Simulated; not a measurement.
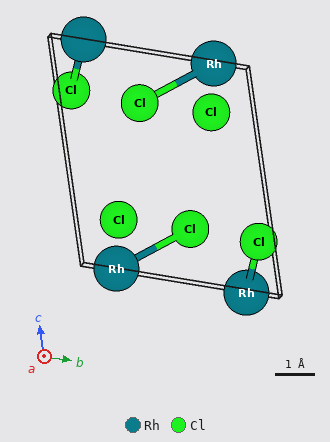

*The structure as given in the input (ball-and-stick view of the cell of the calculation, seen at an oblique angle).*

## Geometry relaxation of RhCl3

RhCl3 (C2/m, 8 atoms in the cell), computed with DFT, PBE, dispersion d3bj, plane waves, PAW, no spin polarisation.

The structure derives from an entry of the Crystallography Open Database.

**Input file**
```yaml
crystal:
  lattice:
    - [2.9970803858, -5.1878483382, 0.0042690777]
    - [2.9970803858, 5.1878483382, 0.0042690777]
    - [-1.9896125065, 0.0, 5.6985550982]
  atoms:
    - { symbol: Rh, position: [0.8333675795, 0.1666324205, 0.0] }
    - { symbol: Rh, position: [0.1666324205, 0.8333675795, 0.0] }
    - { symbol: Cl, position: [0.226156437, 0.226156437, 0.2310420764] }
    - { symbol: Cl, position: [0.773843563, 0.773843563, 0.7689579236] }
    - { symbol: Cl, position: [0.0736405726, 0.4239448809, 0.7704617435] }
    - { symbol: Cl, position: [0.5760551191, 0.9263594274, 0.2295382565] }
    - { symbol: Cl, position: [0.9263594274, 0.5760551191, 0.2295382565] }
    - { symbol: Cl, position: [0.4239448809, 0.0736405726, 0.7704617435] }
basis:
  ecutwfc: 420
kpoints:
  mp_grid: { grid: [6, 6, 4] }
hamiltonian:
  xc: pbe
  dispersion: d3bj
scf:
  occupations: { method: tetrahedron }
output:
  forces: true
  eigenvalues: true
  stress: true
relax:
  adjacent_minimum: "off"
  f_tol: 0.02
  max_steps: 70
  cell: { stress_tol: 0.1 }
```

Command:
```bash
dft run input.yaml --threads 2 --pin off --max-ram 5120MiB --backend cpu --events-out ev --progress --plain --runs-dir out
```

**Log**
```
Warning: relax: with tetrahedron occupations the Hellmann–Feynman forces and the energy need not agree along the walk (scf.occupations.method in the input reference, under Limitations); prefer a smearing scheme for the relaxation and re-run the relaxed geometry with tetrahedron occupations for the final energies/DOS
Warning: output.forces, output.stress, relax.cell or npt_langevin: where a Kohn–Sham band that disperses or a degenerate level is filled in part under the method tetrahedron, the forces or the stress that this run publishes need not agree with its energy (scf.occupations.method in the input reference, under Limitations); prefer a smearing scheme for the forces or the stress
band count auto-derived: 47 (N_el = 76.0; filled up to band 38; 46 by the electrons, moments and atoms)
Engine: dft, x86_64-unknown-linux-gnu
Pseudopotentials: kind: paw
Pseudopotential: Rh, paw, valence charge 17, recommended cutoff 420 eV (normal), Rh.paw
Pseudopotential: Cl, paw, valence charge 7, recommended cutoff 420 eV (normal), Cl.paw
Functional definition: PBE
  parameter kappa = 0.804
  parameter beta = 0.06672455060314922
  exchange = pbe_x(kappa = kappa, mu = beta*pi^2/3)
  correlation = pbe_c(beta = beta)
Crystal: 8 atoms, lattice volume = 177.295 Å³
Basis set: ecut = 420 eV, 3423 PW (Γ), exchange–correlation on 90×90×90 points (8 copies of the dense FFT grid, shifted against one another)
Bands: 47, of which v1, the nominal top of the filled ones, is band 38 counted from 1 (37 counted from 0)
Symmetry: 4 space group operations
Space group: C2/m (ITA 12), of the structure as read, at distance tolerance 5.6e-5 Å
k-points: 47 of 144
Non-local potential: Rh, projectors of the file, l = 0: 3, l = 1: 2, l = 2: 2, l = 3: 1
Non-local potential: Cl, projectors of the file, l = 0: 2, l = 1: 2, l = 2: 2
PAW form: soft (Blöchl's): semilocal exchange-correlation on the pseudo side does not see the compensation charge
PAW one-centre angular grid: Rh, 590 points (default); XC on 64 Gauss nodes
PAW one-centre angular grid: Cl, 110 points (default); XC on 64 Gauss nodes
Initial density: superposition of atomic densities (neutral atoms: chi_scale 0, normalization atom), corrected by the library's trained network
Initial wavefunctions: pseudopotential atomic-orbital guess
Functional: x = pbe(κ = 0.804, μ = 0.2195149727645171), c = pbe(β = 0.06672455060314922)
SCF iter   1: F=—  HF=-19289.757100 eV  |F-HF|=—  |Δ(HF+E_count)|=         —  Δρ=2.75e-3  dr2=1.21e-2  ethr=1.77e-3  ⟨swp⟩=8.5  Hψ=9592  notcnv=0
preconditioner: auto → Resta (q_TF=auto, 2.369 Å⁻¹)  ε∞=5.2  [insulator: Δε(μ)=1.438 eV  Ē_g=10.507 eV  n_scr=38 (ndim 8)  ℏωp=21.6 eV  f_vac=0.088  ε∞_Penn≈5.2]
SCF iter   2: F=—  HF=-19289.755215 eV  |F-HF|=—  |Δ(HF+E_count)|=   1.89e-3  Δρ=1.28e-3  dr2=1.78e-3  ethr=1.59e-5  ⟨swp⟩=2.9  Hψ=4277  notcnv=0  defer=235
SCF iter   3: F=—  HF=-19289.755240 eV  |F-HF|=—  |Δ(HF+E_count)|=   2.51e-5  Δρ=6.18e-4  dr2=3.83e-4  ethr=2.35e-6  ⟨swp⟩=3.0  Hψ=3919  notcnv=0  defer=235
SCF iter   4: F=—  HF=-19289.755412 eV  |F-HF|=—  |Δ(HF+E_count)|=   1.72e-4  Δρ=2.30e-4  dr2=6.25e-5  ethr=5.04e-7  ⟨swp⟩=2.0  Hψ=3288  notcnv=0  defer=235
SCF iter   5: F=—  HF=-19289.755474 eV  |F-HF|=—  |Δ(HF+E_count)|=   6.13e-5  Δρ=4.74e-5  dr2=5.01e-6  ethr=8.23e-8  ⟨swp⟩=2.0  Hψ=3324  notcnv=0  defer=235
SCF iter   6: F=—  HF=-19289.755531 eV  |F-HF|=—  |Δ(HF+E_count)|=   5.74e-5  Δρ=1.13e-5  dr2=3.88e-7  ethr=6.60e-9  ⟨swp⟩=2.0  Hψ=3572  notcnv=0  defer=235
SCF iter   7: F=—  HF=-19289.755531 eV  |F-HF|=—  |Δ(HF+E_count)|=   3.82e-7  Δρ=3.58e-6  dr2=3.09e-8  ethr=5.11e-10  ⟨swp⟩=2.0  Hψ=3430  notcnv=0  defer=235
SCF iter   8: F=—  HF=-19289.755531 eV  |F-HF|=—  |Δ(HF+E_count)|=   2.42e-8  Δρ=9.10e-7  dr2=2.88e-9  ethr=4.07e-11  ⟨swp⟩=2.0  Hψ=3337  notcnv=0  defer=235
SCF iter   9: F=-19289.755531 eV  HF=-19289.755531 eV  |F-HF|=1.78e-10  |Δ(HF+E_count)|=   2.75e-9  Δρ=2.20e-7  dr2=1.17e-10  ethr=1.00e-12  ⟨swp⟩=3.0  Hψ=8705  notcnv=0
SCF 1 converged in 9 iterations: F = -19289.755531 eV  dr2 = 1.17e-10
  greatest PAW one-centre occupation: 1.000 electrons in one spin orbital (limit 2), on the Rh atom at site 1 (counted from 0), in its partial waves of l = 0
relax step   1: F+E_penalty+E_count = -19289.75553133 eV  Δ(F+E_penalty+E_count) = +0.000e0 eV  max|allowed force component| = 3.016e-2 eV/Å  Δτ_max = 0.0000 Å  P = +0.019 GPa  Ω = 177.295 Å³  (9 SCF iters, accepted)
Crystal: 8 atoms, lattice volume = 177.106 Å³
Basis set: ecut = 420 eV, 3427 PW (Γ), exchange–correlation on 90×90×90 points (8 copies of the dense FFT grid, shifted against one another)
Initial density: handed on by an earlier stage of this run
Initial wavefunctions: those handed on with the density
iter 1 solved again at ethr=1.18e-6 eV; its pass at ethr=3.10e-3 eV (dr2=8.99e-4 eV) is discarded
SCF iter   1: F=—  HF=-19289.756278 eV  |F-HF|=—  |Δ(HF+E_count)|=         —  Δρ=1.13e-3  dr2=8.37e-4  ethr=1.18e-6  ⟨swp⟩=5.0  Hψ=10521  notcnv=0
preconditioner: auto → Resta (q_TF=auto, 2.369 Å⁻¹)  ε∞=5.2  [insulator: Δε(μ)=1.455 eV  Ē_g=10.510 eV  n_scr=38 (ndim 8)  ℏωp=21.6 eV  f_vac=0.085  ε∞_Penn≈5.2]
SCF iter   2: F=—  HF=-19289.756109 eV  |F-HF|=—  |Δ(HF+E_count)|=   1.70e-4  Δρ=5.54e-4  dr2=1.96e-4  ethr=1.10e-6  ⟨swp⟩=2.9  Hψ=3707  notcnv=0
SCF iter   3: F=—  HF=-19289.756067 eV  |F-HF|=—  |Δ(HF+E_count)|=   4.18e-5  Δρ=7.66e-5  dr2=1.22e-5  ethr=2.58e-7  ⟨swp⟩=2.4  Hψ=3764  notcnv=0
SCF iter   4: F=—  HF=-19289.756066 eV  |F-HF|=—  |Δ(HF+E_count)|=   1.10e-6  Δρ=6.20e-5  dr2=9.72e-6  ethr=1.60e-8  ⟨swp⟩=3.7  Hψ=4413  notcnv=0
SCF iter   5: F=—  HF=-19289.756069 eV  |F-HF|=—  |Δ(HF+E_count)|=   3.50e-6  Δρ=1.79e-5  dr2=6.39e-7  ethr=1.28e-8  ⟨swp⟩=2.2  Hψ=3209  notcnv=0
SCF iter   6: F=—  HF=-19289.756126 eV  |F-HF|=—  |Δ(HF+E_count)|=   5.63e-5  Δρ=4.77e-6  dr2=7.14e-8  ethr=8.41e-10  ⟨swp⟩=3.2  Hψ=3949  notcnv=0
SCF iter   7: F=—  HF=-19289.756126 eV  |F-HF|=—  |Δ(HF+E_count)|=   4.64e-8  Δρ=1.25e-6  dr2=2.81e-9  ethr=9.39e-11  ⟨swp⟩=3.8  Hψ=4045  notcnv=0
SCF iter   8: F=-19289.756126 eV  HF=-19289.756126 eV  |F-HF|=1.89e-10  |Δ(HF+E_count)|=   5.80e-9  Δρ=3.10e-7  dr2=2.10e-10  ethr=1.00e-12  ⟨swp⟩=3.0  Hψ=10401  notcnv=0
SCF 2 converged in 8 iterations: F = -19289.756126 eV  dr2 = 2.10e-10
relax step   2: F+E_penalty+E_count = -19289.75612566 eV  Δ(F+E_penalty+E_count) = -5.943e-4 eV  max|allowed force component| = 1.891e-2 eV/Å  Δτ_max = 0.0122 Å  P = +0.007 GPa  Ω = 177.106 Å³  energy of the carried Pulay correction = +3.361e-5 eV  (8 SCF iters, accepted)
Initial wavefunctions: pseudopotential atomic-orbital guess (no wavefunctions were taken with the density)
iter 1 solved again at ethr=3.76e-7 eV; its pass at ethr=3.10e-3 eV (dr2=2.86e-4 eV) is discarded
SCF iter   1: F=—  HF=-19289.756012 eV  |F-HF|=—  |Δ(HF+E_count)|=         —  Δρ=2.01e-5  dr2=1.86e-8  ethr=3.76e-7  ⟨swp⟩=5.7  Hψ=16071  notcnv=0
eigensolver tolerance schedule: the retry pair's looser diagonalisation over-reported the residual by 15341.64 of it (diagonalisation noise at an unbounded share of the residual, at the tolerance the schedule requests for it); recorded, not acted on — ethr = c·dr2/N_el stays at c = 1.0e-1
preconditioner: auto → Resta (q_TF=auto, 2.369 Å⁻¹)  ε∞=5.2  [insulator: Δε(μ)=1.455 eV  Ē_g=10.510 eV  n_scr=38 (ndim 8)  ℏωp=21.6 eV  f_vac=0.086  ε∞_Penn≈5.2]
SCF iter   2: F=—  HF=-19289.756092 eV  |F-HF|=—  |Δ(HF+E_count)|=   8.08e-5  Δρ=1.01e-5  dr2=4.90e-9  ethr=2.45e-11  ⟨swp⟩=5.6  Hψ=6427  notcnv=0
SCF iter   3: F=—  HF=-19289.756098 eV  |F-HF|=—  |Δ(HF+E_count)|=   5.89e-6  Δρ=1.37e-6  dr2=1.69e-9  ethr=6.45e-12  ⟨swp⟩=3.0  Hψ=4231  notcnv=0
SCF iter   4: F=-19289.756098 eV  HF=-19289.756098 eV  |F-HF|=2.79e-9  |Δ(HF+E_count)|=   6.72e-8  Δρ=3.34e-7  dr2=1.06e-10  ethr=1.00e-12  ⟨swp⟩=2.3  Hψ=8510  notcnv=0
SCF 3 converged in 4 iterations: F = -19289.756098 eV  dr2 = 1.06e-10
relax step   3: F+E_penalty+E_count = -19289.75609841 eV  Δ(F+E_penalty+E_count) = +2.725e-5 eV  max|allowed force component| = 1.890e-2 eV/Å  Δτ_max = 0.0000 Å  P = +0.007 GPa  Ω = 177.106 Å³  stress off target by 4.57e-2 GPa  SCF on the basis re-selected at this cell (its energy is not comparable with the rows above)  (4 SCF iters)
```

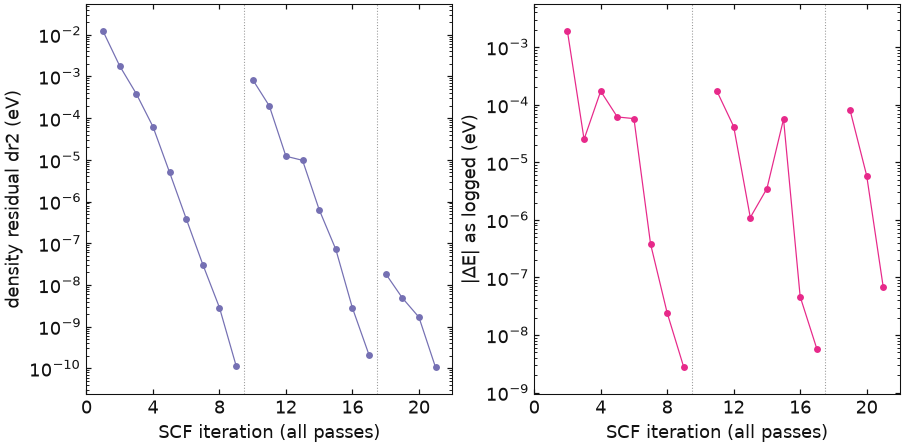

*Convergence of the self-consistent field: density residual dr2 and size of the energy change against the SCF iteration. The dotted lines part the SCF passes of the relaxation: geometry steps, rejected trials and re-solves on a re-selected basis.*

The passes take 9, 8 and 4 iterations.

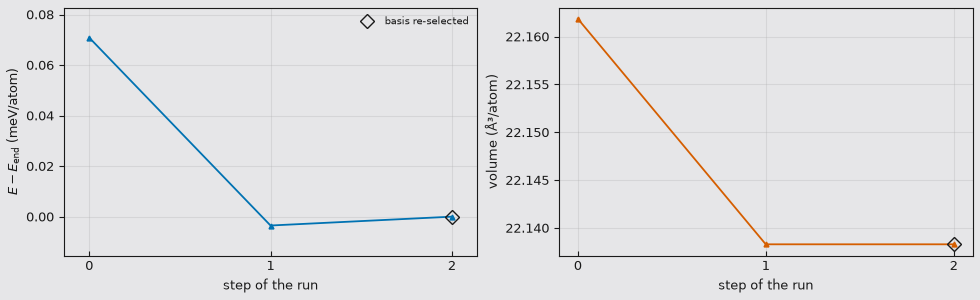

*Progress of the relaxation, step by step (the first geometry is step 0 here and step 1 in the log).*

After 1 geometry step the energy has fallen by 0.1 meV per atom. Largest force component: 0.03 eV/Å at the start, 0.019 eV/Å at the end. The pressure goes from 0.02 to 0.01 GPa. The largest moves relative to the cell, 0.012 Å, are those of Cl5, Cl6, Cl7 and Cl8. By element the largest moves are Cl 0.012 Å, Rh 0.001 Å. A last SCF at the same geometry on a re-selected plane-wave basis shifts the energy by +0.0 meV per atom. (Atoms are counted from 1 in the order of the input.)

```
basis re-selected at this cell: Δ(F+E_penalty+E_count) = +2.725e-5 eV, ΔP = -0.000 GPa vs the last step (what re-selecting the basis moved, of the pressure what is left beyond the Pulay correction that the steps carried, after the strain that the cell walked since its last selection, with what the two solves' SCF thresholds leave and, on support functions, any second-order correction that the steps lacked; it is no measure of the basis error at this ecutwfc). This SCF's stress stands 4.57e-2 GPa from its target on what of the cell is left free (relax.cell.stress_tol is 1.00e-1 GPa) and its largest allowed force component is 1.89e-2 eV/Å (relax.f_tol is 2.00e-2 eV/Å): within both
SCF converged after 4 iterations
Stability not checked: this state was not tested for a lower state beside it, because cold or Methfessel-Paxton smearing, or corrected tetrahedra, fill the levels in a way that the test cannot read (fill_not_monotonic; see scf.lower_state_search)
Free energy (F): -19289.756098 eV
Harris-Foulkes:  -19289.756098 eV  (|F-HF|=2.79e-9)
Internal energy: -19289.756098 eV  (E = F + TS)
E sigma→0 (E₀):  -19289.756098 eV
Fermi energy:    5.391532 eV
--- Per-component energies (eV) ---
  E_band       = -774.338121
  E_kinetic    = 2110.851520
  E_local      = -8483.227971  (includes V_loc(G=0)·N_el)
  E_nonlocal   = 882.043786
  E_hartree    = 3262.282593
  E_xc         = -1082.896640
  E_vxc        = -1284.510856  (∫ρ·V_xc dr)
  E_paw        = -11129.956975  (= ΣΔE_a)
  E_vpaw       = -524.062939  (= ΣTr[D̂ρ^β])
  E_aug_tail   = 0.002239  (compensation charges beyond the density's cutoff)
  E_ewald      = -4846.886244
  E_disp       = -1.968406  (pairwise vdW)
  E_smearing   = -0.000000  (= −TS)
  E_closure    = -0.000000  (closes the sum)
  Σ components = -19289.756098   (vs F -19289.756098, Δ=0.00e0)
--- Forces (eV/Å), atoms counted from 1 ---
  atom   1  Rh    -0.00000000    -0.01275742     0.00000000
  atom   2  Rh     0.00000000     0.01275742     0.00000000
  atom   3  Cl    -0.01890327     0.00000000     0.00789857
  atom   4  Cl     0.01890327    -0.00000000    -0.00789857
  atom   5  Cl     0.00117587     0.01445128    -0.00290080
  atom   6  Cl    -0.00117587     0.01445128     0.00290080
  atom   7  Cl    -0.00117587    -0.01445128     0.00290080
  atom   8  Cl     0.00117587    -0.01445128    -0.00290080
  max |Σ_I F_I| component: 3.47e-18 eV/Å
--- Stress (GPa, compression-positive) ---
        0.033382       0.000000       0.024737
        0.000000      -0.008031       0.000000
        0.024737       0.000000      -0.003900
  P = ⅓ Tr σ = 0.0072 GPa (0.072 kbar)
--- Band table (eV; the first three rows and the last of 47) ---
  k-point 0: bands = ["-72.8988", "-72.8970", "-40.8166", "-40.8149", "-40.7964", "-40.7948", "-40.7768", "-40.7714", "-10.4089", "-9.3235", "-9.3233", "-9.3013", "-9.2989", "-9.2919", "-0.0924", "0.0649", "0.4570", "0.4798", "0.5212", "0.6130", "0.8588", "0.8905", "1.6303", "1.6679", "1.6913", "1.8904", "2.9661", "3.4118", "3.4632", "3.7742", "3.7791", "3.9890", "4.1868", "4.5566", "4.6916", "4.7764", "5.0680", "5.1321", "6.9746", "7.1462", "7.3032", "7.3507", "11.3671", "12.5371", "13.4483", "13.9665", "14.3741"]
  k-point 1: bands = ["-72.8988", "-72.8970", "-40.8166", "-40.8149", "-40.7964", "-40.7948", "-40.7768", "-40.7714", "-10.3401", "-9.4006", "-9.3255", "-9.3194", "-9.2991", "-9.2925", "0.0586", "0.2181", "0.4657", "0.4849", "0.5692", "0.5721", "0.8901", "0.9144", "1.4224", "1.5573", "1.8937", "2.0010", "2.8437", "3.3032", "3.4292", "3.5523", "3.7412", "3.7418", "4.1887", "4.6217", "4.6273", "4.9466", "5.1000", "5.1002", "7.0527", "7.0611", "7.3590", "7.3740", "12.0222", "12.6918", "13.3766", "14.1545", "14.3188"]
  k-point 2: bands = ["-72.8988", "-72.8970", "-40.8166", "-40.8149", "-40.7964", "-40.7948", "-40.7768", "-40.7714", "-10.2544", "-9.5151", "-9.3274", "-9.3176", "-9.2973", "-9.2944", "0.0687", "0.4756", "0.4881", "0.5297", "0.6220", "0.6484", "0.8243", "0.9022", "1.6323", "1.6619", "1.6795", "1.8983", "2.5513", "3.0771", "3.4427", "3.4621", "3.7008", "3.7110", "4.1874", "4.5731", "4.7064", "5.0234", "5.0542", "5.1178", "6.9909", "7.1459", "7.3604", "7.4168", "12.7778", "13.0753", "13.5031", "14.1038", "14.2540"]
  k-point 46: bands = ["-72.8982", "-72.8976", "-40.8180", "-40.8095", "-40.8002", "-40.7951", "-40.7750", "-40.7732", "-9.8909", "-9.6486", "-9.4600", "-9.4047", "-9.3821", "-9.2826", "-0.0269", "0.0906", "0.2706", "0.3421", "0.7293", "0.7572", "1.0864", "1.5466", "1.5790", "1.7504", "1.8689", "2.1619", "2.6847", "3.0037", "3.1165", "3.2449", "3.6350", "3.7513", "4.1661", "4.5451", "4.8135", "5.0000", "5.1445", "5.3068", "6.8469", "7.0711", "7.1154", "7.2719", "13.3271", "13.5241", "13.7761", "13.8261", "14.2066"]
--- Relaxed structure (2 steps of the walk, 2 accepted, 1 SCFs on fresh bases) ---
  F+E_penalty+E_count = -19289.75609841 eV   max|allowed force component| = 1.890e-2 eV/Å   (the final SCF, on the basis selected at the relaxed cell)
  cell:  # Å, volume = 177.1064 Å³
    - [2.995987151338935, -5.187316296835272, 0.009603803024684086]
    - [2.995987151338935, 5.187316296835272, 0.00960380302468409]
    - [-1.9787336387591308, 1.5344658559671176e-18, 5.6916444783428535]
  atoms:
    - { symbol: Rh, position: [0.8332811420409384, 0.16671885795906144, 0.0] }
    - { symbol: Rh, position: [0.16671885795906144, 0.8332811420409384, 2.168404344971009e-19] }
    - { symbol: Cl, position: [0.22589418559283034, 0.22589418559283034, 0.2303453349728081] }
    - { symbol: Cl, position: [0.7741058144071695, 0.7741058144071695, 0.769654665027192] }
    - { symbol: Cl, position: [0.07606558258790994, 0.42504409231438867, 0.7708760048683698] }
    - { symbol: Cl, position: [0.5749559076856113, 0.9239344174120901, 0.2291239951316302] }
    - { symbol: Cl, position: [0.9239344174120901, 0.5749559076856113, 0.2291239951316302] }
    - { symbol: Cl, position: [0.42504409231438867, 0.07606558258790994, 0.7708760048683698] }
```

**Trajectory as extended XYZ (Å, eV, eV/Å), 3 frames, from step=1 to step=3**
```
8
Lattice="2.9971 -5.1878 0.0043 2.9971 5.1878 0.0043 -1.9896 0.0000 5.6986" Properties=species:S:1:pos:R:3:forces:R:3 step=1 energy=-19289.75553 pressure_GPa=0.02
Rh    2.9971   -3.4589    0.0043    0.0000  -0.0016   0.0000
Rh    2.9971    3.4589    0.0043    0.0000   0.0016   0.0000
Cl    0.8959    0.0000    1.3185   -0.0002   0.0000  -0.0136
Cl    3.1086    0.0000    4.3886    0.0002   0.0000   0.0136
Cl   -0.0416    1.8173    4.3926    0.0302  -0.0138   0.0001
Cl    4.0462    1.8173    1.3144   -0.0302  -0.0138  -0.0001
Cl    4.0462   -1.8173    1.3144   -0.0302   0.0138  -0.0001
Cl   -0.0416   -1.8173    4.3926    0.0302   0.0138   0.0001
8
Lattice="2.9960 -5.1873 0.0096 2.9960 5.1873 0.0096 -1.9787 0.0000 5.6916" Properties=species:S:1:pos:R:3:forces:R:3 step=2 energy=-19289.75613 pressure_GPa=0.01
Rh    2.9960   -3.4577    0.0096    0.0000  -0.0128   0.0000
Rh    2.9960    3.4577    0.0096    0.0000   0.0128   0.0000
Cl    0.8978    0.0000    1.3154   -0.0189   0.0000   0.0079
Cl    3.1155    0.0000    4.3955    0.0189   0.0000  -0.0079
Cl   -0.0240    1.8103    4.3924    0.0012   0.0145  -0.0029
Cl    4.0373    1.8103    1.3185   -0.0012   0.0145   0.0029
Cl    4.0373   -1.8103    1.3185   -0.0012  -0.0145   0.0029
Cl   -0.0240   -1.8103    4.3924    0.0012  -0.0145  -0.0029
8
Lattice="2.9960 -5.1873 0.0096 2.9960 5.1873 0.0096 -1.9787 0.0000 5.6916" Properties=species:S:1:pos:R:3:forces:R:3 step=3 energy=-19289.75610 pressure_GPa=0.01
Rh    2.9960   -3.4577    0.0096    0.0000  -0.0128   0.0000
Rh    2.9960    3.4577    0.0096    0.0000   0.0128   0.0000
Cl    0.8978    0.0000    1.3154   -0.0189   0.0000   0.0079
Cl    3.1155    0.0000    4.3955    0.0189   0.0000  -0.0079
Cl   -0.0240    1.8103    4.3924    0.0012   0.0145  -0.0029
Cl    4.0373    1.8103    1.3185   -0.0012   0.0145   0.0029
Cl    4.0373   -1.8103    1.3185   -0.0012  -0.0145   0.0029
Cl   -0.0240   -1.8103    4.3924    0.0012  -0.0145  -0.0029
```

**Results in brief**

- outcome: converged
- space group (tolerance 0.01 Å): C2/m (12)
- electrons treated: 76
- free energy: −19289.7561 eV
- Fermi energy: 5.392 eV
- gap on the k-point mesh: 1.46 eV
- pressure: 0.01 GPa
- final volume: 177.11 Å³
- largest force (length of the vector) at the end: 0.020 eV/Å
- final cell: a = 5.990 Å, b = 5.990 Å, c = 6.026 Å, α = 99.36°, β = 99.36°, γ = 119.98°
- hardware: 2 threads of AMD EPYC (Zen 3), 16 GiB of memory available, shared host
- wall time: 28 s (CPU time 55 s)
- peak memory: 0.69 GiB

**Remarks**

Settings chosen away from the usual ones: scf.occupations.width removed; scf.occupations.method set to tetrahedron (from gaussian).
